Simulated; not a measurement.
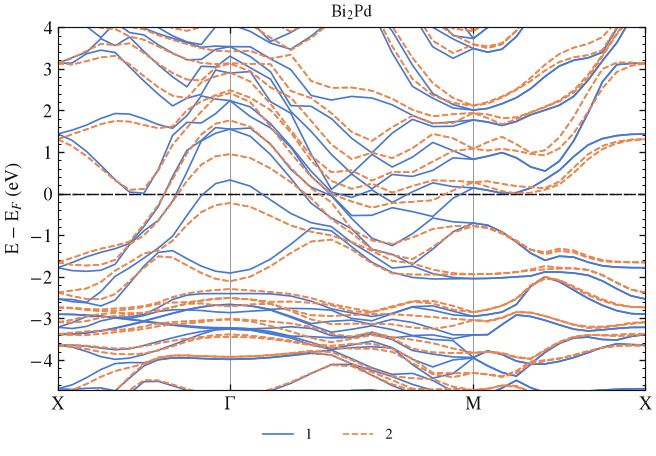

Band structures of a (001) slab cut from Bi2Pd (I4/mmm), ended by Bi planes, 6 atoms in the cell, by two methods on the same cell. Each is counted from its own Fermi level.

### Which curve is which? The methods: PBE+D3(BJ), PBE+D3(BJ)+SOC.

1 is PBE+D3(BJ); 2 is PBE+D3(BJ)+SOC. PBE+D3(BJ) gives a metal and PBE+D3(BJ)+SOC gives a metal. Spin-orbit coupling splits levels that are degenerate without it.

Settings. PBE+D3(BJ): DFT PBE+D3(BJ), scalar-relativistic, plane waves, PAW, no spin polarisation, 10×10×1 k mesh, 420 eV cutoff. PBE+D3(BJ)+SOC: DFT PBE+D3(BJ), spin-orbit coupling, plane waves, PAW, 10×10×1 k mesh, 420 eV cutoff, Gaussian smearing of 0.1 eV.

Of two timed runs behind this (inputs of 6 atoms), the shorter needed 81 s of wall time and the longer 9.1 min, on 2 threads of Arm Neoverse V2. The hosts were shared, and the program was a development build.
